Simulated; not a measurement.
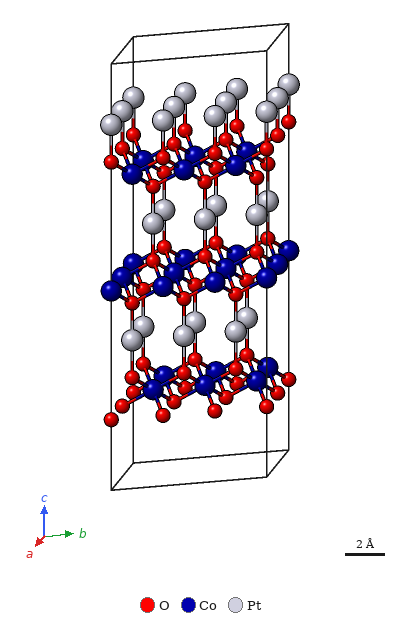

Fig. 1: The starting structure (ball-and-stick view of the 2 × 3 repeat of the cell, with the vacuum cut short, seen slightly off an axis). Near neighbours in the crystal (not all of them lie inside the picture): O has 3 Co at 1.89 Å; Co has 6 O at 1.89 Å; O has 3 Co at 1.89 Å and 1 Pt at 1.99 Å; Pt has 2 O at 1.99 Å; Pt has 1 O at 1.99 Å.

## Geometry relaxation of CoPtO₂ (part 1 of 3)

CoPtO₂ (slab, 12 atoms in the cell), computed with DFT PBEsol, scalar-relativistic, plane waves, PAW, no spin polarisation.

The structure derives from a Materials Project entry.

Log
```
Engine: dft, x86_64-unknown-linux-gnu
Pseudopotentials: kind: paw
Pseudopotential: O, paw, valence charge 6, recommended cutoff 420 eV (normal), O.paw
Pseudopotential: Co, paw, valence charge 17, recommended cutoff 420 eV (normal), Co.paw
Pseudopotential: Pt, paw, valence charge 18, recommended cutoff 420 eV (normal), Pt.paw
Functional definition: PBEsol
  exchange = pbesol_x
  correlation = pbesol_c
Crystal: 12 atoms, lattice volume = 210.032 Å³
Basis set: ecut = 420 eV, 4123 PW (Γ), exchange–correlation on 40×40×432 points (8 copies of the dense FFT grid, shifted against one another)
Bands: 85, of which v1, the nominal top of the filled ones, is band 71 counted from 1 (70 counted from 0)
Symmetry: 6 space group operations
Space group: P3m1 (ITA 156), of the structure as read, at distance tolerance 5.9e-5 Å
k-points: 19 of 144 (time reversal used)
Non-local potential: O, projectors of the file, l = 0: 2, l = 1: 2, l = 2: 1
Non-local potential: Co, projectors of the file, l = 0: 3, l = 1: 2, l = 2: 3, l = 3: 1
Non-local potential: Pt, projectors of the file, l = 0: 3, l = 1: 2, l = 2: 2, l = 3: 1
PAW form: soft (Blöchl's): semilocal exchange-correlation on the pseudo side does not see the compensation charge
PAW frozen core: O, regenerated for the run's functional, and the local potential with it (the file was generated under x = pbe(κ = 0.804, μ = 0.2195149727645171), c = pbe(β = 0.06672455060314922))
PAW frozen core: Co, regenerated for the run's functional, and the local potential with it (the file was generated under x = pbe(κ = 0.804, μ = 0.2195149727645171), c = pbe(β = 0.06672455060314922))
PAW frozen core: Pt, regenerated for the run's functional, and the local potential with it (the file was generated under x = pbe(κ = 0.804, μ = 0.2195149727645171), c = pbe(β = 0.06672455060314922))
PAW one-centre angular grid: O, 110 points (default); XC on 64 Gauss nodes
PAW one-centre angular grid: Co, 590 points (default); XC on 64 Gauss nodes
PAW one-centre angular grid: Pt, 590 points (default); XC on 64 Gauss nodes
Initial density: superposition of atomic densities (neutral atoms: chi_scale 0, normalization atom), corrected by the library's trained network
Initial wavefunctions: pseudopotential atomic-orbital guess
Functional: x = pbesol(κ = 0.804, μ = 0.12345679012345678), c = pbesol(β = 0.046)
SCF iter   1: F=—  HF=-55789.352729 eV  |F-HF|=—  |Δ(HF+E_count)|=         —  Δρ=3.59e-2  dr2=3.98e1  ethr=1.77e-3  p=0.117 e·Å  D=1.01e-1 V/Å  ΔV_dip=-3.10 eV  dr2_dipole=3.94e1  V_vac-E_F(+/−)=4.83/7.92 eV  ⟨swp⟩=7.6  Hψ=7145  notcnv=0  defer=29
efield: sawtooth ramp at fractional position 0.9500 (placed from the atoms, in the widest stretch of the axis that holds none; the zero of the levels goes with the place), width 0.1000; the density the first Hamiltonian is built on has a dipole p = 0.117 e·Å; the dipole correction subtracts the counter field D = 1.01e-1 V/Å, which shifts the + side's vacuum level by -3.10 eV against the − side's; the planar-averaged density in the ramp window peaks in size at 2.0e-4 e/Å³
preconditioner: auto → LDOS  [metal: Δε(μ)=0.013 eV  Ē_g=9.466 eV  σ=0.100 eV  W_gap=0.07  n_scr=24 (ndim 8)  ℏωp=24.7 eV  f_vac=0.403  D(μ)=11.99/eV (n_scr^D=144)  β→1.0]
SCF iter   2: F=—  HF=-55789.208657 eV  |F-HF|=—  |Δ(HF+E_count)|=   1.44e-1  Δρ=2.72e-2  dr2=4.35e0  ethr=1.77e-3  p=0.101 e·Å  D=8.71e-2 V/Å  ΔV_dip=-2.68 eV  dr2_dipole=3.05e0  V_vac-E_F(+/−)=5.14/7.81 eV  ⟨swp⟩=2.3  Hψ=2699  notcnv=0  defer=107
SCF iter   3: F=—  HF=-55789.128566 eV  |F-HF|=—  |Δ(HF+E_count)|=   8.01e-2  Δρ=6.41e-3  dr2=6.12e-1  ethr=1.77e-3  p=0.100 e·Å  D=8.59e-2 V/Å  ΔV_dip=-2.64 eV  dr2_dipole=5.38e-1  V_vac-E_F(+/−)=5.16/7.80 eV  ⟨swp⟩=2.0  Hψ=1654  notcnv=0  defer=107
SCF iter   4: F=—  HF=-55789.131721 eV  |F-HF|=—  |Δ(HF+E_count)|=   3.16e-3  Δρ=4.48e-3  dr2=6.69e-2  ethr=4.34e-4  p=0.097 e·Å  D=8.39e-2 V/Å  ΔV_dip=-2.58 eV  dr2_dipole=2.21e-2  V_vac-E_F(+/−)=5.19/7.76 eV  ⟨swp⟩=2.0  Hψ=1942  notcnv=0  defer=99
SCF iter   5: F=—  HF=-55789.128057 eV  |F-HF|=—  |Δ(HF+E_count)|=   3.66e-3  Δρ=3.21e-3  dr2=4.75e-2  ethr=4.74e-5  p=0.096 e·Å  D=8.24e-2 V/Å  ΔV_dip=-2.53 eV  dr2_dipole=6.88e-3  V_vac-E_F(+/−)=5.23/7.76 eV  ⟨swp⟩=1.8  Hψ=2081  notcnv=0  defer=99
SCF iter   6: F=—  HF=-55789.127313 eV  |F-HF|=—  |Δ(HF+E_count)|=   7.44e-4  Δρ=1.74e-3  dr2=1.31e-2  ethr=3.37e-5  p=0.093 e·Å  D=7.98e-2 V/Å  ΔV_dip=-2.45 eV  dr2_dipole=8.03e-4  V_vac-E_F(+/−)=5.26/7.71 eV  ⟨swp⟩=1.3  Hψ=1531  notcnv=0  defer=99
SCF iter   7: F=—  HF=-55789.127265 eV  |F-HF|=—  |Δ(HF+E_count)|=   4.80e-5  Δρ=9.19e-4  dr2=3.55e-3  ethr=9.27e-6  p=0.091 e·Å  D=7.82e-2 V/Å  ΔV_dip=-2.40 eV  dr2_dipole=8.31e-4  V_vac-E_F(+/−)=5.28/7.68 eV  ⟨swp⟩=1.9  Hψ=1791  notcnv=0  defer=99
SCF iter   8: F=—  HF=-55789.127816 eV  |F-HF|=—  |Δ(HF+E_count)|=   5.51e-4  Δρ=5.46e-4  dr2=9.88e-4  ethr=2.52e-6  p=0.090 e·Å  D=7.73e-2 V/Å  ΔV_dip=-2.38 eV  dr2_dipole=5.83e-5  V_vac-E_F(+/−)=5.29/7.67 eV  ⟨swp⟩=2.0  Hψ=1964  notcnv=0  defer=99
SCF iter   9: F=—  HF=-55789.127771 eV  |F-HF|=—  |Δ(HF+E_count)|=   4.48e-5  Δρ=3.09e-4  dr2=3.36e-4  ethr=7.01e-7  p=0.090 e·Å  D=7.71e-2 V/Å  ΔV_dip=-2.37 eV  dr2_dipole=4.95e-5  V_vac-E_F(+/−)=5.29/7.66 eV  ⟨swp⟩=1.6  Hψ=1678  notcnv=0  defer=99
SCF iter  10: F=—  HF=-55789.127795 eV  |F-HF|=—  |Δ(HF+E_count)|=   2.37e-5  Δρ=1.96e-4  dr2=1.33e-4  ethr=2.38e-7  p=0.089 e·Å  D=7.69e-2 V/Å  ΔV_dip=-2.36 eV  dr2_dipole=2.52e-5  V_vac-E_F(+/−)=5.30/7.66 eV  ⟨swp⟩=2.0  Hψ=2242  notcnv=0  defer=99
SCF iter  11: F=—  HF=-55789.127785 eV  |F-HF|=—  |Δ(HF+E_count)|=   9.41e-6  Δρ=1.17e-4  dr2=4.65e-5  ethr=9.42e-8  p=0.089 e·Å  D=7.69e-2 V/Å  ΔV_dip=-2.36 eV  dr2_dipole=7.11e-6  V_vac-E_F(+/−)=5.30/7.66 eV  ⟨swp⟩=1.8  Hψ=1839  notcnv=0  defer=99
SCF iter  12: F=—  HF=-55789.127787 eV  |F-HF|=—  |Δ(HF+E_count)|=   2.04e-6  Δρ=8.85e-5  dr2=3.20e-5  ethr=3.30e-8  p=0.089 e·Å  D=7.68e-2 V/Å  ΔV_dip=-2.36 eV  dr2_dipole=1.03e-5  V_vac-E_F(+/−)=5.30/7.66 eV  ⟨swp⟩=1.4  Hψ=1609  notcnv=0  defer=99
SCF iter  13: F=—  HF=-55789.127790 eV  |F-HF|=—  |Δ(HF+E_count)|=   2.73e-6  Δρ=6.45e-5  dr2=2.08e-5  ethr=2.27e-8  p=0.089 e·Å  D=7.68e-2 V/Å  ΔV_dip=-2.36 eV  dr2_dipole=1.16e-5  V_vac-E_F(+/−)=5.30/7.66 eV  ⟨swp⟩=1.4  Hψ=1639  notcnv=0  defer=99
SCF iter  14: F=-55789.127789 eV  HF=-55789.127790 eV  |F-HF|=1.14e-6  |Δ(HF+E_count)|=   1.17e-7  Δρ=2.46e-5  dr2=3.09e-6  ethr=7.09e-9  p=0.089 e·Å  D=7.68e-2 V/Å  ΔV_dip=-2.36 eV  dr2_dipole=4.61e-7  V_vac-E_F(+/−)=5.30/7.66 eV  ⟨swp⟩=21.8  Hψ=15969  notcnv=0
SCF 1 converged in 14 iterations: F = -55789.127789 eV  dr2 = 3.09e-6
  greatest PAW one-centre occupation: 1.001 electrons in one spin orbital (limit 2), on the Co atom at site 9 (counted from 0), in its partial waves of l = 1
relax step   1: F+E_penalty+E_count = -55789.12778860 eV  Δ(F+E_penalty+E_count) = +0.000e0 eV  max|allowed force component| = 1.637e0 eV/Å  Δτ_max = 0.0000 Å  (14 SCF iters, dr2 threshold 1.00e-5 eV, accepted)
Initial density: handed on by an earlier stage of this run
Initial wavefunctions: those handed on with the density
SCF iter   1: F=—  HF=-55789.215176 eV  |F-HF|=—  |Δ(HF+E_count)|=         —  Δρ=1.97e-2  dr2=9.18e0  ethr=3.10e-3  p=0.089 e·Å  D=7.68e-2 V/Å  ΔV_dip=-2.36 eV  dr2_dipole=9.05e0  V_vac-E_F(+/−)=5.33/7.69 eV  ⟨swp⟩=3.0  Hψ=2546  notcnv=0  defer=69
efield: sawtooth ramp at fractional position 0.9500 (handed on by an earlier solve), width 0.1000; the density the first Hamiltonian is built on has a dipole p = 0.089 e·Å; the dipole correction subtracts the counter field D = 7.68e-2 V/Å, which shifts the + side's vacuum level by -2.36 eV against the − side's; the planar-averaged density in the ramp window peaks in size at 9.7e-6 e/Å³
preconditioner: auto → LDOS  [metal: Δε(μ)=0.003 eV  Ē_g=9.458 eV  σ=0.100 eV  W_gap=0.02  n_scr=24 (ndim 8)  ℏωp=24.7 eV  f_vac=0.402  D(μ)=14.43/eV (n_scr^D=172)  β→1.0]
SCF iter   2: F=—  HF=-55789.175037 eV  |F-HF|=—  |Δ(HF+E_count)|=   4.01e-2  Δρ=4.94e-3  dr2=7.07e-2  ethr=3.10e-3  p=0.081 e·Å  D=7.01e-2 V/Å  ΔV_dip=-2.15 eV  dr2_dipole=2.27e-3  V_vac-E_F(+/−)=5.35/7.50 eV  ⟨swp⟩=1.1  Hψ=1866  notcnv=0  defer=77
SCF iter   3: F=—  HF=-55789.193800 eV  |F-HF|=—  |Δ(HF+E_count)|=   1.88e-2  Δρ=2.91e-3  dr2=2.65e-2  ethr=5.01e-5  p=0.082 e·Å  D=7.03e-2 V/Å  ΔV_dip=-2.16 eV  dr2_dipole=1.74e-3  V_vac-E_F(+/−)=5.36/7.52 eV  ⟨swp⟩=2.0  Hψ=2270  notcnv=0  defer=88
SCF iter   4: F=—  HF=-55789.192372 eV  |F-HF|=—  |Δ(HF+E_count)|=   1.43e-3  Δρ=1.60e-3  dr2=2.18e-2  ethr=1.88e-5  p=0.081 e·Å  D=6.98e-2 V/Å  ΔV_dip=-2.14 eV  dr2_dipole=1.66e-2  V_vac-E_F(+/−)=5.36/7.50 eV  ⟨swp⟩=2.1  Hψ=1987  notcnv=0  defer=88
SCF iter   5: F=—  HF=-55789.192500 eV  |F-HF|=—  |Δ(HF+E_count)|=   1.27e-4  Δρ=1.04e-3  dr2=9.89e-3  ethr=1.54e-5  p=0.080 e·Å  D=6.93e-2 V/Å  ΔV_dip=-2.13 eV  dr2_dipole=6.38e-3  V_vac-E_F(+/−)=5.36/7.49 eV  ⟨swp⟩=1.2  Hψ=1568  notcnv=0  defer=87
SCF iter   6: F=—  HF=-55789.192470 eV  |F-HF|=—  |Δ(HF+E_count)|=   2.96e-5  Δρ=5.33e-4  dr2=1.15e-3  ethr=7.02e-6  p=0.080 e·Å  D=6.88e-2 V/Å  ΔV_dip=-2.11 eV  dr2_dipole=4.71e-5  V_vac-E_F(+/−)=5.36/7.48 eV  ⟨swp⟩=1.3  Hψ=1626  notcnv=0  defer=86
SCF iter   7: F=—  HF=-55789.192570 eV  |F-HF|=—  |Δ(HF+E_count)|=   1.00e-4  Δρ=2.07e-4  dr2=7.18e-4  ethr=8.13e-7  p=0.080 e·Å  D=6.87e-2 V/Å  ΔV_dip=-2.11 eV  dr2_dipole=4.88e-4  V_vac-E_F(+/−)=5.37/7.48 eV  ⟨swp⟩=1.7  Hψ=1899  notcnv=0  defer=86
SCF iter   8: F=-55789.192496 eV  HF=-55789.192592 eV  |F-HF|=9.61e-5  |Δ(HF+E_count)|=   2.21e-5  Δρ=9.41e-5  dr2=7.55e-5  ethr=7.09e-8  p=0.080 e·Å  D=6.87e-2 V/Å  ΔV_dip=-2.11 eV  dr2_dipole=2.78e-5  V_vac-E_F(+/−)=5.37/7.48 eV  ⟨swp⟩=21.8  Hψ=17445  notcnv=0
SCF 2 converged in 8 iterations: F = -55789.192496 eV  dr2 = 7.55e-5
relax step   2: F+E_penalty+E_count = -55789.19249633 eV  Δ(F+E_penalty+E_count) = -6.471e-2 eV  max|allowed force component| = 9.798e-1 eV/Å  Δτ_max = 0.0485 Å  (8 SCF iters, dr2 threshold 1.00e-4 eV, accepted)
```

Cost: the PBEsol relaxation behind this (12 atoms in its input) took 5.3 min of wall time on one thread of Intel Xeon at 2.5 GHz (Skylake/Cascade Lake), with a peak memory of 0.64 GiB. The command was `dft run input.yaml --threads 1 --pin off --max-ram 2560MiB --backend cpu --events-out ev --progress --plain --runs-dir out`. The host was shared, and the program was a development build.
